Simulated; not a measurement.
# CH₄AlFSi: a spread of methods and bases, part 2 of 2

Gaussian basis; the settings change from run to run. Earlier steps stand in the parts before.

### Step 7. B2PLYP/ANO-RCC-VTZP

This run has atoms shaken by 0.15 Å, density fitting with cc-pVTZ-jkfit, a grid of angular degree 47.

Input file in.yaml:

```yaml
crystal:
  periodic: [false, false, false]
  atoms:
    - {symbol: F, position_ang: [-1.984788, 0.753355, 0.973357]}
    - {symbol: Si, position_ang: [-0.574589, 0.853417, 0.686771]}
    - {symbol: C, position_ang: [0.251765, 0.362282, -0.863028]}
    - {symbol: Al, position_ang: [0.795739, -1.208018, 0.294815]}
    - {symbol: H, position_ang: [0.310837, 1.509581, 1.732409]}
    - {symbol: H, position_ang: [-0.735434, -0.184013, -1.479148]}
    - {symbol: H, position_ang: [0.593354, 1.037845, -1.337446]}
    - {symbol: H, position_ang: [1.572579, -2.849036, -0.118557]}
basis:
  gaussian: {orbitals: ANO-RCC-VTZP, fitting: {mean_field: cc-pVTZ-jkfit}, final_grid: {core_spheres: 20, valence_spheres: 16, degree: 47}}
hamiltonian: {xc: {name: B2PLYP}}
output: {forces: true}
```

On the command line:

```console
$ dft run in.yaml --threads 2 --pin off --events-out ev --progress --plain --max-ram 4352MiB
```

Log, cut to the lines that bear on the results:

```text
Functional definition: B2PLYP
  name "B2PLYP"
  cite "Grimme, J. Chem. Phys. 124, 034108 (2006) doi:10.1063/1.2148954"
  cite "Becke, Phys. Rev. A 38, 3098 (1988) doi:10.1103/PhysRevA.38.3098"
  cite "Lee, Yang & Parr, Phys. Rev. B 37, 785 (1988) doi:10.1103/PhysRevB.37.785"
[...]
520 factors; integrals over basis functions are off by at most 1.2e0 eV
[...]
mean field -18309.78712363 eV, -672.8722659740 hartree, gradient 7.0e-6 eV, S^2 0.000000; 0 other end points of the search recorded, 0 dependent functions left out
12 core orbitals not correlated: weight in the atoms' cores, before any rotation towards them, 1.000 or more for the frozen orbitals, at most 0.000 for the correlated occupied ones
reference -18309.78732603 eV, -672.8722734120 hartree; 11, 11 occupied and 161, 161 virtual orbitals, 520 factors
second order -20.38494013 eV of doubles, -0.00000000 eV of singles
[...]
Total energy: -18315.29125987 eV, -673.0745392498 hartree
Relativity: scalar
Atom 0 at    -1.984788     0.753355     0.973357 Å, force    -8.558089     0.263053     1.464002 eV/Å
Atom 1 at    -0.574589     0.853417     0.686771 Å, force     9.860938    -1.798107     0.627867 eV/Å
Atom 2 at     0.251765     0.362282    -0.863028 Å, force    -6.929028    -9.464096     3.914731 eV/Å
Atom 3 at     0.795739    -1.208018     0.294815 Å, force    -0.118192    -1.282585    -0.038298 eV/Å
Atom 4 at     0.310837     1.509581     1.732409 Å, force    -0.870526     0.451262    -0.682125 eV/Å
Atom 5 at    -0.735434    -0.184013    -1.479148 Å, force     2.791978     1.290225     1.355340 eV/Å
Atom 6 at     0.593354     1.037845    -1.337446 Å, force     4.534619     8.545298    -6.876281 eV/Å
Atom 7 at     1.572579    -2.849036    -0.118557 Å, force    -0.711701     1.994950     0.234765 eV/Å
Dipole moment:    -0.020003     0.432072    -0.153459 e Å
```

Wall time 29 s (2 threads of Arm Neoverse V2, shared host); peak memory 0.56 GiB.

Largest force 12.366 eV/Å, dipole 2.20 D.

### Step 8. SVWN5/def2-TZVPP

Options: unrestricted orbitals.

Input file in.yaml:

```yaml
crystal:
  periodic: [false, false, false]
  atoms:
    - {symbol: F, position_ang: [-2.042212, 0.960281, 1.032356]}
    - {symbol: Si, position_ang: [-0.502072, 0.529335, 0.880853]}
    - {symbol: C, position_ang: [0.233868, 0.286993, -0.819212]}
    - {symbol: Al, position_ang: [0.603216, -1.381556, 0.164207]}
    - {symbol: H, position_ang: [0.296561, 1.500425, 1.674081]}
    - {symbol: H, position_ang: [-0.509773, -0.206764, -1.478929]}
    - {symbol: H, position_ang: [0.753963, 1.049424, -1.396298]}
    - {symbol: H, position_ang: [1.258751, -2.795238, -0.112957]}
basis:
  gaussian: {orbitals: def2-TZVPP}
magnetization: {spin_polarized: true, initial_magnetization: 0}
hamiltonian: {xc: {name: SVWN5}}
output: {forces: true}
```

The command is unchanged.

Log, cut to the lines that bear on the results:

```text
Functional definition: SVWN5
  name "SVWN5"
  cite "Dirac, Proc. Camb. Phil. Soc. 26, 376 (1930) doi:10.1017/S0305004100016108"
  cite "Slater, Phys. Rev. 81, 385 (1951) doi:10.1103/PhysRev.81.385"
  cite "Vosko, Wilk & Nusair, Can. J. Phys. 58, 1200 (1980) doi:10.1139/p80-159"
[...]
1129 factors; their error is unknown
[...]
mean field -18208.39050118 eV, -669.1460088281 hartree, gradient 2.3e-5 eV, S^2 0.000000; 0 other end points of the search recorded, 0 dependent functions left out
[...]
reference -18208.39054283 eV, -669.1460103586 hartree; 23, 23 occupied and 179, 179 virtual orbitals, 1129 factors
Total energy: -18208.39054283 eV, -669.1460103586 hartree
Atom 0 at    -2.042212     0.960281     1.032356 Å, force     0.002210     0.011765    -0.015178 eV/Å
Atom 1 at    -0.502072     0.529335     0.880853 Å, force     0.001134    -0.184804    -0.218492 eV/Å
Atom 2 at     0.233868     0.286993    -0.819212 Å, force    -0.039403    -0.155124     0.505659 eV/Å
Atom 3 at     0.603216    -1.381556     0.164207 Å, force    -0.117648     0.239019     0.017434 eV/Å
Atom 4 at     0.296561     1.500425     1.674081 Å, force     0.096758     0.104861     0.068126 eV/Å
Atom 5 at    -0.509773    -0.206764    -1.478929 Å, force    -0.122170    -0.128580    -0.144565 eV/Å
Atom 6 at     0.753963     1.049424    -1.396298 Å, force     0.125368     0.217239    -0.163447 eV/Å
Atom 7 at     1.258751    -2.795238    -0.112957 Å, force     0.053750    -0.104376    -0.049537 eV/Å
Dipole moment:     0.342258    -0.228152    -0.191043 e Å
```

Wall time 2.7 s (2 threads of Arm Neoverse V2, shared host); peak memory 0.26 GiB.

Largest force 0.530 eV/Å, dipole 2.18 D, ⟨S²⟩ 0.000.

### Step 9. r2SCAN0/def2-SVPD

Set apart from the defaults: atoms shaken by 0.03 Å.

Input file in.yaml:

```yaml
crystal:
  periodic: [false, false, false]
  atoms:
    - {symbol: F, position_ang: [-2.026056, 0.955673, 0.990078]}
    - {symbol: Si, position_ang: [-0.508739, 0.568903, 0.890771]}
    - {symbol: C, position_ang: [0.149514, 0.297638, -0.841455]}
    - {symbol: Al, position_ang: [0.547905, -1.383153, 0.126398]}
    - {symbol: H, position_ang: [0.284673, 1.501219, 1.705011]}
    - {symbol: H, position_ang: [-0.585644, -0.187162, -1.495888]}
    - {symbol: H, position_ang: [0.737116, 1.074557, -1.415488]}
    - {symbol: H, position_ang: [1.263100, -2.800821, -0.138140]}
basis:
  gaussian: {orbitals: def2-SVPD}
hamiltonian: {xc: {name: r2SCAN0}}
output: {forces: true}
```

The command is unchanged.

Log, cut to the lines that bear on the results:

```text
Functional definition: r2SCAN0
  name "r2SCAN0"
  cite "Bursch, Neugebauer, Ehlert & Grimme, J. Chem. Phys. 156, 134105 (2022) doi:10.1063/5.0086040"
  cite "Furness, Kaplan, Ning, Perdew & Sun, J. Phys. Chem. Lett. 11, 8208 (2020) doi:10.1021/acs.jpclett.0c02405"
  cite "Furness, Kaplan, Ning, Perdew & Sun, J. Phys. Chem. Lett. 11, 9248 (2020) doi:10.1021/acs.jpclett.0c03077"
  parent r2scan
[...]
1100 factors; their error is unknown
[...]
mean field -18282.19900139 eV, -671.8584211815 hartree, gradient 2.8e-5 eV, S^2 0.000000; 0 other end points of the search recorded, 0 dependent functions left out
[...]
reference -18282.19901575 eV, -671.8584217091 hartree; 23, 23 occupied and 100, 100 virtual orbitals, 1100 factors
Total energy: -18282.19901575 eV, -671.8584217091 hartree
Atom 0 at    -2.026056     0.955673     0.990078 Å, force    -2.430074     0.735794     0.366555 eV/Å
Atom 1 at    -0.508739     0.568903     0.890771 Å, force     2.054634    -1.307058    -0.582501 eV/Å
Atom 2 at     0.149514     0.297638    -0.841455 Å, force     1.348342     0.925628    -0.171420 eV/Å
Atom 3 at     0.547905    -1.383153     0.126398 Å, force     0.195380    -0.116029     0.092481 eV/Å
Atom 4 at     0.284673     1.501219     1.705011 Å, force     0.128229     0.253241     0.053761 eV/Å
Atom 5 at    -0.585644    -0.187162    -1.495888 Å, force    -0.383241    -0.004041    -0.239068 eV/Å
Atom 6 at     0.737116     1.074557    -1.415488 Å, force    -0.683944    -0.839435     0.445786 eV/Å
Atom 7 at     1.263100    -2.800821    -0.138140 Å, force    -0.229325     0.351900     0.034407 eV/Å
Dipole moment:     0.322341    -0.216292    -0.150944 e Å
```

Run time: 4.6 s. Hardware: 2 threads of Arm Neoverse V2, shared host; peak memory 0.27 GiB.

Largest force 2.565 eV/Å, dipole 2.00 D.

### Step 10. SVWN5/aug-cc-pVDZ

Input file in.yaml:

```yaml
crystal:
  periodic: [false, false, false]
  atoms:
    - {symbol: F, position_ang: [-2.042212, 0.960281, 1.032356]}
    - {symbol: Si, position_ang: [-0.502072, 0.529335, 0.880853]}
    - {symbol: C, position_ang: [0.233868, 0.286993, -0.819212]}
    - {symbol: Al, position_ang: [0.603216, -1.381556, 0.164207]}
    - {symbol: H, position_ang: [0.296561, 1.500425, 1.674081]}
    - {symbol: H, position_ang: [-0.509773, -0.206764, -1.478929]}
    - {symbol: H, position_ang: [0.753963, 1.049424, -1.396298]}
    - {symbol: H, position_ang: [1.258751, -2.795238, -0.112957]}
basis:
  gaussian: {orbitals: aug-cc-pVDZ}
hamiltonian: {xc: {name: SVWN5}}
```

Same command.

Log:

```text
Functional definition: SVWN5
  name "SVWN5"
  cite "Dirac, Proc. Camb. Phil. Soc. 26, 376 (1930) doi:10.1017/S0305004100016108"
  cite "Slater, Phys. Rev. 81, 385 (1951) doi:10.1103/PhysRev.81.385"
  cite "Vosko, Wilk & Nusair, Can. J. Phys. 58, 1200 (1980) doi:10.1139/p80-159"
  exchange = slater_x
  correlation = vwn5_c
1323 factors; their error is unknown
mean field evaluation 1: about -18189.9147 eV, gradient 8.0e1 eV
mean field evaluation 2: about -18117.2723 eV, gradient 1.4e2 eV
mean field evaluation 4: about -18204.3115 eV, gradient 2.1e1 eV
mean field evaluation 8: about -18206.0007 eV, gradient 2.2e-1 eV
mean field evaluation 16: about -18205.9365 eV, gradient 6.4e-5 eV
mean field -18205.93647592 eV, -669.0558250630 hartree, gradient 6.5e-5 eV, S^2 0.000000; 0 other end points of the search recorded, 0 dependent functions left out
reference -18205.93655614 eV, -669.0558280112 hartree; 23, 23 occupied and 113, 113 virtual orbitals, 1323 factors
Total energy: -18205.93655614 eV, -669.0558280112 hartree
```

Run time: 1.4 s. Hardware: 2 threads of Arm Neoverse V2, shared host.

### Step 11. The runs in one table

```
              level  charge  multiplicity              geometry  functions  energy (eV)   time
revPBE/x2c-TZVPPall       0             1  scaled, point charge        202   -18321.368  2.9 s
  wB97/ANO-RCC-VTZP       0             1               relaxed        184   -18326.453   19 s
     revPBE/pcseg-2       0             1               relaxed        184   -18292.078  3.8 s
   wB97M-V/def2-SVP       0             1               relaxed         84   -18283.435    8 s
   revPBE/6-31++G**       0             1                shaken        108   -18288.637  1.4 s
B2PLYP/ANO-RCC-VTZP       0             1                shaken        184   -18315.291   29 s
   SVWN5/def2-TZVPP       0             1               relaxed        202   -18208.391  2.7 s
  r2SCAN0/def2-SVPD       0             1                shaken        123   -18282.199  4.6 s
  SVWN5/aug-cc-pVDZ       0             1               relaxed        136   -18205.937  1.4 s
```

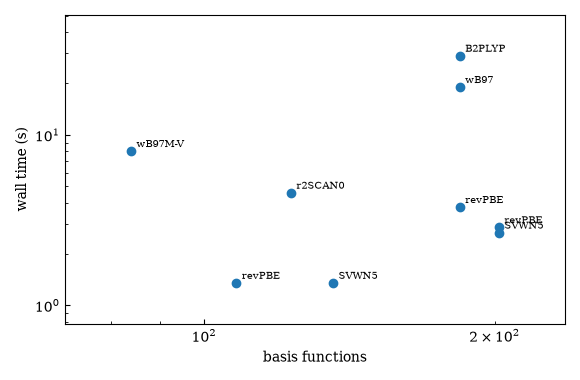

Wall time against the number of basis functions (shared host).

### Step 12. Summary of results

What follows sums up all 2 parts.

```
                                         quantity                      value
                                             runs                          9
                                         quickest    revPBE/6-31++G**, 1.4 s
                                          slowest  B2PLYP/ANO-RCC-VTZP, 29 s
spread of total energies, same state and geometry                   120.5 eV
                  dipole, same state and geometry             2.16 to 2.40 D
```

In words: Run time spans a factor of 21, from revPBE/6-31++G** to B2PLYP/ANO-RCC-VTZP. The jobs differ in tasks and options as well as level. Total energies at one charge and spin differ by 121 eV between levels, so only differences within one level mean anything. Some of these runs are scalar-relativistic and others not, which shifts the totals of all-electron atoms past neon by eV; core potentials, where a basis has them, take the core out of the total altogether. At the PBE0-D4/def2-TZVP geometry and in the same state, runs without warnings or point charges leave forces up to 0.97 eV/Å (wB97M-V/def2-SVP), against 12.4 eV/Å where the atoms were moved. At that geometry and state the dipole changes by 11 % between the lowest and highest value.
